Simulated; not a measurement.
# Infrared spectrum of RbBr from first principles

RbBr, cubic, space group Fm3̄m (No. 225); a = 6.668 Å. Zone-centre modes computed with LDA by linear response on a 4 × 4 × 4 mesh of wavevectors (a plane-wave cutoff of 420 eV and 8 × 8 × 8 k-points), at the computed lattice constants. Each line is drawn with a width of 4 cm⁻¹, chosen for the plot; the lines are those of transverse modes, and the longitudinal ones of polar modes lie higher.

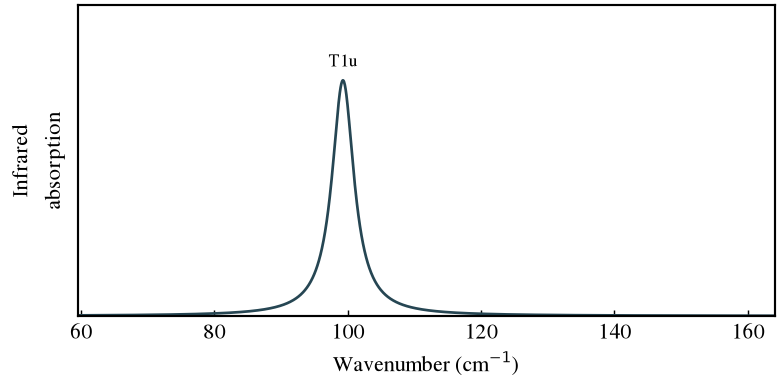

With two atoms in the primitive cell there are 3 optical modes. The two transverse ones lie at 99.3 cm⁻¹; the longitudinal one is lifted by its electric field. The vibrations raise the dielectric constant from 2.73 (electrons alone) to 4.86. By the Lyddane–Sachs–Teller relation the longitudinal partner of the single infrared mode then lies at 132 cm⁻¹.

Run time: 56 s on 4 threads of AMD EPYC 9R14 (Zen 4), shared host (DFPT phonons, LDA, RbBr, 2 atoms, k-mesh 8×8×8, cutoff 420 eV, q-mesh 4×4×4).
